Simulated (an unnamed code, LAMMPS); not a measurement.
**What do other settings change for liquid ethyl methyl carbonate at 300 K (120 atoms)?**

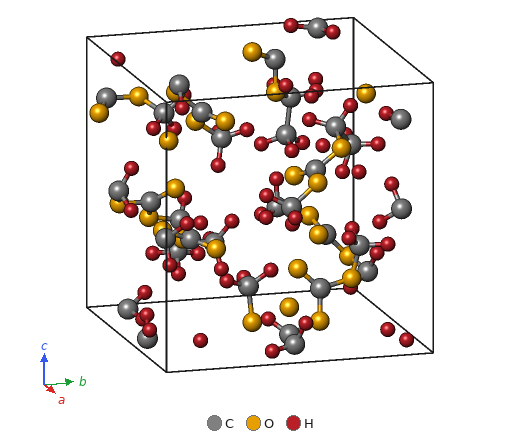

The cell (carbon grey, oxygen orange, hydrogen red). Bonds to atoms that aren't drawn are left out. Some periodic images of atoms are drawn too.

Density of this cell: 1.01 g/cm³. The cell holds 120 atoms: 32 C, 24 O and 64 H. Cell: a = 11.104 Å, b = 11.104 Å, c = 11.104 Å, α = 90.0°, β = 90.0°, γ = 90.0°. 8 ethyl methyl carbonate placed at random, at 1.01 g/cm³; overlaps pushed apart, then 10 ps at 450 K with MMFF94 bonds, angles, torsions, charges and radii (Halgren, J. Comput. Chem. 17, 490 (1996)) in harmonic and 12-6 forms. Snapshot after 20 ps at 300 K and fixed volume.

Geometry: as in the input.

Reference run: Kohn-Sham DFT, PBE+D3(BJ), PAW (set soft_2), plane waves (unnamed code), cutoff 420 eV, Γ point, fermi-dirac smearing of 0.05 eV.

| Quantity | Value |
| --- | --- |
| r.m.s. force component | 0.9001 eV/Å |
| pressure | 0.8002 GPa |
| gap (highest filled to lowest empty level) | 5.343 eV |
| SCF cycles | 10 |
| time | 14 s on 4 threads of Arm Neoverse V2, shared host |

Variants, in no order:
A. functional RPBE+D3(BJ)
B. cutoff 200 eV
C. k-mesh 2×2×2
D. basis.ecutwfc = "400 eV", scf.mixing.algorithm = "anderson", scf.mixing.beta = 0.3 and scf.mixing.ndim = 2
E. own harder PAW set (930 eV)

**Question.** Rank the variants by how far their forces lie from the reference's, least first.

C, D, E, A, B.

```tsv
variant	Δ force, r.m.s. (meV/Å)	share of r.m.s. force (%)
C. k-mesh 2×2×2	0.867	0.0963
D. basis.ecutwfc = "400 eV", scf.mixing.algorithm = "anderson", scf.mixing.beta = 0.3 and scf.mixing.ndim = 2	3.83	0.425
E. own harder PAW set (930 eV)	9.70	1.08
A. functional RPBE+D3(BJ)	90.6	10.1
B. cutoff 200 eV	845	93.9
```

[Logs are printed without paths, hosts, clocks, repeated set-up lines and the standing remarks that a program may print on its own settings, such as how far it seeks lower states.]

[Hosts, paths, dates, database ids (printed as entryN), source tags and the programs' standing remarks are cut or masked in the printed files.]

[The MMFF94 radii named for the starting cell were scaled by 0.96; in molecules described by MMFF94, hydrogen bound to N, O or S took a small fixed 12-6 site in their place.]
